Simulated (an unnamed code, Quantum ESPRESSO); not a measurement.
**PrZn (Pm-3m): what goes wrong in a phonon run**

Aim: a sound run on PrZn (Pm-3m), then inputs with one fault each.

Calculated with Quantum ESPRESSO 7.5; DFT PBEsol, scalar-relativistic, plane waves, PseudoDojo norm-conserving, 4f in core pseudopotentials.

**1. Starting point**

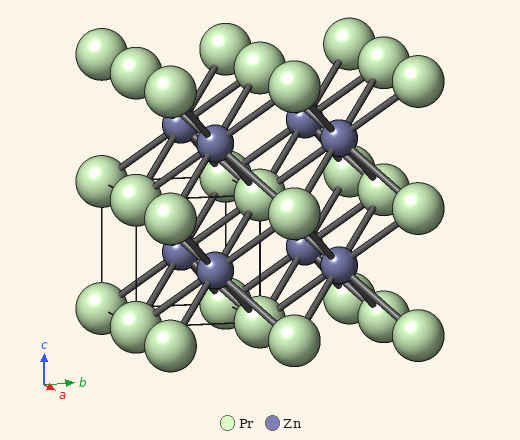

The cell as given, slightly off an axis (praseodymium light green, zinc blue). 2×2×2 cells are drawn. Some periodic images of atoms are drawn too.

**2. Self-consistent run for the response**

Perturbation theory inherits every error of the wavefunctions, so the threshold is set near the limit of the arithmetic. Occupations are smeared.

Contents of scf.in:

```
&control
   calculation = 'scf'
   prefix = 'x'
   outdir = './tmp'
   pseudo_dir = './pseudo'
   tprnfor = .true.
   tstress = .true.
/
&system
   ibrav = 1
   celldm(1) = 6.88551261
   nat = 2
   ntyp = 2
   ecutwfc = 76.0
   input_dft = 'pbesol'
   occupations = 'smearing'
   smearing = 'mv'
   degauss = 0.02
/
&electrons
   conv_thr = 1.0d-12
   mixing_beta = 0.7
   electron_maxstep = 100
/
ATOMIC_SPECIES
 Pr    140.9077  Pr.upf
 Zn     65.3800  Zn.upf
ATOMIC_POSITIONS crystal
 Pr     0.000000000   0.000000000   0.000000000
 Zn     0.500000000   0.500000000   0.500000000
K_POINTS automatic
 8 8 8 0 0 0
```

Command:

```
OMP_NUM_THREADS=1 mpirun -n 4 pw.x -nk 4 -in scf.in > scf.out
```

The log of the run:

```text
[banners, grids, parts of the stress and lines that vanish by symmetry left out]
Program PWSCF v.7.5
     IMPORTANT: XC functional enforced from input :
     Exchange-correlation= PBESOL
                           (   1   4  10   8   0   0   0)
[...]
kinetic-energy cutoff     =      76.0000  Ry
     charge density cutoff     =     304.0000  Ry
     scf convergence threshold =      1.0E-12
[...]
Exchange-correlation= PBESOL
                           (   1   4  10   8   0   0   0)
[...]
48 Sym. Ops., with inversion, found
[...]
number of k points=    35  Marzari-Vanderbilt smearing, width (Ry)=  0.0200
[...]
End of self-consistent calculation
[...]
the Fermi energy is    12.5259 ev
!    total energy              =    -491.43258725 Ry
[...]
convergence has been achieved in  12 iterations
[...]
atom    1 type  1   force =     0.00000000    0.00000000    0.00000000
     atom    2 type  2   force =     0.00000000    0.00000000    0.00000000
     Total force =     0.000000     Total SCF correction =     0.000000
[...]
total   stress  (Ry/bohr**3)                   (kbar)     P=       -1.97
[...]
XML data file, charge density, pseudopotentials, collected wavefunctions

   JOB DONE.
```

Wall time 12 s (4 MPI ranks of Arm Neoverse V1, shared host); 49 s of CPU time.

This step gave:

```yaml
volume_per_atom: 24.19 Å³
pressure: -0.1970 GPa
gap_on_the_k_mesh: 0 eV
```

The cell stands at -0.20 GPa, close enough for phonons.

**3. Linear response at Γ**

At q = 0 one unit cell holds all displacements; symmetry groups them into irreducible representations that are solved one by one. With smeared occupations no response to a homogeneous field can be asked.

Contents of ph.in:

```
phonons
&inputph
   prefix = 'x'
   outdir = './tmp'
   fildyn = 'g.dyn'
   tr2_ph = 1.0d-18
   alpha_mix(1) = 0.4
   nmix_ph = 8
/
0.000000000 0.000000000 0.000000000
```

Command:

```
OMP_NUM_THREADS=1 mpirun -n 4 ph.x -nk 4 -in ph.in > ph.out
```

The log of the run:

```text
[banners, grids, parts of the stress and lines that vanish by symmetry left out]
[banner, memory and clock lines left out]
Program PHONON v.7.5

     ./tmp/x.save/

     IMPORTANT: XC functional enforced from input :
     Exchange-correlation= PBESOL
                           (   1   4  10   8   0   0   0)
     Any further DFT definition will be discarded
     Please, verify this is what you really want

     G-vector sticks info

     Reading collected, re-writing distributed wavefunctions in ./tmp/

     Number and degeneracy of irreps per q-point
       N         xq(1)         xq(2)         xq(3)   N irreps
       1   0.000000000   0.000000000   0.000000000       2
        3   3

     Calculation of q =    0.0000000   0.0000000   0.0000000

     phonons

     bravais-lattice index     =            1
     lattice parameter (alat)  =       6.8855  a.u.
     unit-cell volume          =     326.4441 (a.u.)^3
     number of atoms/cell      =            2
     number of atomic types    =            2
     kinetic-energy cut-off    =      76.0000  Ry
     charge density cut-off    =     304.0000  Ry
     convergence threshold     =      1.0E-18
     beta                      =       0.4000
     number of iterations used =            8
     Exchange-correlation= PBESOL
                           (   1   4  10   8   0   0   0)

     celldm(1)=    6.88551  celldm(2)=    0.00000  celldm(3)=    0.00000
     celldm(4)=    0.00000  celldm(5)=    0.00000  celldm(6)=    0.00000

     crystal axes: (cart. coord. in units of alat)
               a(1) = (  1.0000  0.0000  0.0000 )
               a(2) = (  0.0000  1.0000  0.0000 )
               a(3) = (  0.0000  0.0000  1.0000 )

     reciprocal axes: (cart. coord. in units 2 pi/alat)
               b(1) = (  1.0000  0.0000  0.0000 )
               b(2) = (  0.0000  1.0000  0.0000 )
               b(3) = (  0.0000  0.0000  1.0000 )

     Atoms inside the unit cell:

     Cartesian axes

     site n.  atom      mass           positions (alat units)
        1  Pr    140.9077   tau(    1) = (    0.00000    0.00000    0.00000  )
        2  Zn     65.3800   tau(    2) = (    0.50000    0.50000    0.50000  )

     Computing dynamical matrix for
                    q = (   0.0000000   0.0000000   0.0000000 )

     49 Sym.Ops. (with q -> -q+G )

     G cutoff =  365.0786  (  29279 G-vectors)     FFT grid: ( 40, 40, 40)

     number of k points=    35  Marzari-Vanderbilt smearing, width (Ry)=  0.0200
                       cart. coord. in units 2pi/alat
        k(    1) = (   0.0000000   0.0000000   0.0000000), wk =   0.0039062
        k(    2) = (   0.0000000   0.0000000   0.1250000), wk =   0.0234375
        k(    3) = (   0.0000000   0.0000000   0.2500000), wk =   0.0234375
        [... further k-points left out ...]

     PseudoPot. # 1 for Pr read from file:
     ./pseudo/Pr.upf
     Pseudo is Norm-conserving + core correction, Zval = 11.0
     Using radial grid of 1772 points,  7 beta functions with:
                l(1) =   0
                l(2) =   0
                l(3) =   1
                l(4) =   1
                l(5) =   2
                l(6) =   2
                l(7) =   3

     PseudoPot. # 2 for Zn read from file:
     ./pseudo/Zn.upf
     Pseudo is Norm-conserving + core correction, Zval = 20.0
     Using radial grid of 1312 points,  6 beta functions with:
                l(1) =   0
                l(2) =   0
                l(3) =   1
                l(4) =   1
                l(5) =   2
                l(6) =   2

     Mode symmetry, O_h (m-3m)  point group:

     Atomic displacements:
     There are    2 irreducible representations

     Representation     1      3 modes -  To be done

     Representation     2      3 modes -  To be done

     Alpha used in Ewald sum =   2.8000

     Representation #   1 modes #   1   2   3

     Self-consistent Calculation
      thresh= 1.000E-02 alpha_mix =  0.400 |ddv_scf|^2 =  1.688E-05
      thresh= 4.108E-04 alpha_mix =  0.400 |ddv_scf|^2 =  5.443E-07
      thresh= 7.377E-05 alpha_mix =  0.400 |ddv_scf|^2 =  4.463E-08
      thresh= 2.113E-05 alpha_mix =  0.400 |ddv_scf|^2 =  1.529E-09
      thresh= 3.910E-06 alpha_mix =  0.400 |ddv_scf|^2 =  1.810E-11
      thresh= 4.254E-07 alpha_mix =  0.400 |ddv_scf|^2 =  1.747E-12
      thresh= 1.322E-07 alpha_mix =  0.400 |ddv_scf|^2 =  3.525E-14
      thresh= 1.877E-08 alpha_mix =  0.400 |ddv_scf|^2 =  5.482E-16
      thresh= 2.341E-09 alpha_mix =  0.400 |ddv_scf|^2 =  6.418E-17
      thresh= 8.011E-10 alpha_mix =  0.400 |ddv_scf|^2 =  2.964E-19

     End of self-consistent calculation

     Convergence has been achieved

     Representation #   2 modes #   4   5   6

     Self-consistent Calculation
      thresh= 1.000E-02 alpha_mix =  0.400 |ddv_scf|^2 =  6.265E-07
      thresh= 7.915E-05 alpha_mix =  0.400 |ddv_scf|^2 =  2.263E-08
      thresh= 1.504E-05 alpha_mix =  0.400 |ddv_scf|^2 =  1.505E-09
      thresh= 3.879E-06 alpha_mix =  0.400 |ddv_scf|^2 =  6.122E-11
      thresh= 7.824E-07 alpha_mix =  0.400 |ddv_scf|^2 =  8.606E-13
      thresh= 9.277E-08 alpha_mix =  0.400 |ddv_scf|^2 =  7.368E-14
      thresh= 2.714E-08 alpha_mix =  0.400 |ddv_scf|^2 =  2.167E-15
      thresh= 4.655E-09 alpha_mix =  0.400 |ddv_scf|^2 =  2.181E-17
      thresh= 4.670E-10 alpha_mix =  0.400 |ddv_scf|^2 =  2.397E-18
      thresh= 1.548E-10 alpha_mix =  0.400 |ddv_scf|^2 =  4.624E-20

     End of self-consistent calculation

     Convergence has been achieved

     Number of q in the star =    1
     List of q in the star:
          1   0.000000000   0.000000000   0.000000000

     Diagonalizing the dynamical matrix

     q = (    0.000000000   0.000000000   0.000000000 )

 **************************************************************************
     freq (    1) =      -0.734445 [THz] =     -24.498452 [cm-1]
     freq (    2) =      -0.734445 [THz] =     -24.498452 [cm-1]
     freq (    3) =      -0.734445 [THz] =     -24.498452 [cm-1]
     freq (    4) =       3.605626 [THz] =     120.270750 [cm-1]
     freq (    5) =       3.605626 [THz] =     120.270750 [cm-1]
     freq (    6) =       3.605626 [THz] =     120.270750 [cm-1]
 **************************************************************************

     Mode symmetry, O_h (m-3m)  point group:

     freq (   1-   3) =        -24.5  [cm-1]   --> T_1u G_15  G_4- I
     freq (   4-   6) =        120.3  [cm-1]   --> T_1u G_15  G_4- I
```

The job ended after 3.5 min (4 MPI ranks; 14 min of CPU time).

Numbers from this step:

| Quantity | Value |
| --- | --- |
| largest acoustic frequency at the zone centre before the sum rule | -24.5 cm⁻¹ |
| highest optical zone-centre mode (no LO-TO term) | 120.3 cm⁻¹ |
| lowest optical zone-centre mode | 120.3 cm⁻¹ |

Optical modes; normalised displacements of the dynamical-matrix file. The modes at Γ (shares of kinetic energy by element, %):

```csv
mode,frequency (cm⁻¹),symmetry,Pr %,Zn %
1,120.3,T1u,37,63
2,120.3,T1u,37,63
3,120.3,T1u,37,63
```

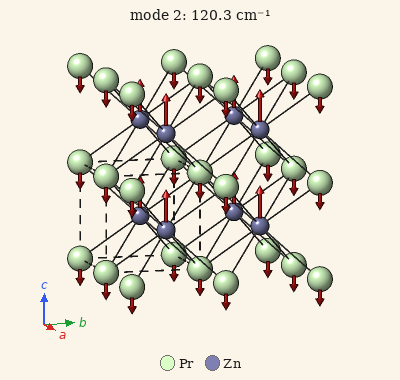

Displacement patterns of mode 2 at Γ; arrows are exaggerated. 2×2×2 cells are drawn. Some periodic images of atoms are drawn too.

The acoustic modes at Γ come out as far as 24.5 cm⁻¹ from zero, where they should vanish, a sizeable error of basis and grid or of the response kernel of this functional.

**4. Linear response at Γ: a field response of a metal**

It starts from a fresh copy of the ground state of step 2.

Edit ph.in of step 3 so:

```diff
@@ -4,4 +4,5 @@
    outdir = './tmp'
-   fildyn = 'g.dyn'
+   fildyn = 'b.dyn'
    tr2_ph = 1.0d-18
+   epsil = .true.
    alpha_mix(1) = 0.4
```

The log of the run:

```text
[banner, memory and clock lines left out]
Program PHONON v.7.5

     ./tmp/x.save/

     IMPORTANT: XC functional enforced from input :
     Exchange-correlation= PBESOL
                           (   1   4  10   8   0   0   0)
     Any further DFT definition will be discarded
     Please, verify this is what you really want

     G-vector sticks info

     Reading collected, re-writing distributed wavefunctions in ./tmp/

 %%%%%%%%%%%%%%%%%%%%%%%%%%%%%%%%%%%%%%%%%%%%%%%%%%%%%%%%%%%%%%%%%%%%%%%%%%%%%%
     Error in routine phq_readin (1):
     no elec. field with metals
 %%%%%%%%%%%%%%%%%%%%%%%%%%%%%%%%%%%%%%%%%%%%%%%%%%%%%%%%%%%%%%%%%%%%%%%%%%%%%%

     stopping ...
[abort message of the MPI launcher left out]
[abort message of the MPI launcher left out]

```

Wall time 0.83 s (4 MPI ranks).

The program refused the input: “Error in routine phq_readin (1): no elec. field with metals”.

The fault: a field response of a metal.

A metal screens a static field, so ε∞ and Born charges aren't defined; the key has to go.

**5. Results**

```yaml
a_field_response_of_a_metal_ph_x: refused: Error in routine phq_readin (1): no elec. field with metals
```

**Reading.** An error message ends the chain for a field response of a metal.

[Host names and launcher messages were left out of these logs when they were recorded.]

[Logs are printed without paths, hosts, clocks, repeated set-up lines and the standing remarks that a program may print on its own settings, such as how far it seeks lower states.]

[Hosts, paths, dates, database ids (printed as entryN), source tags and the programs' standing remarks are cut or masked in the printed files.]
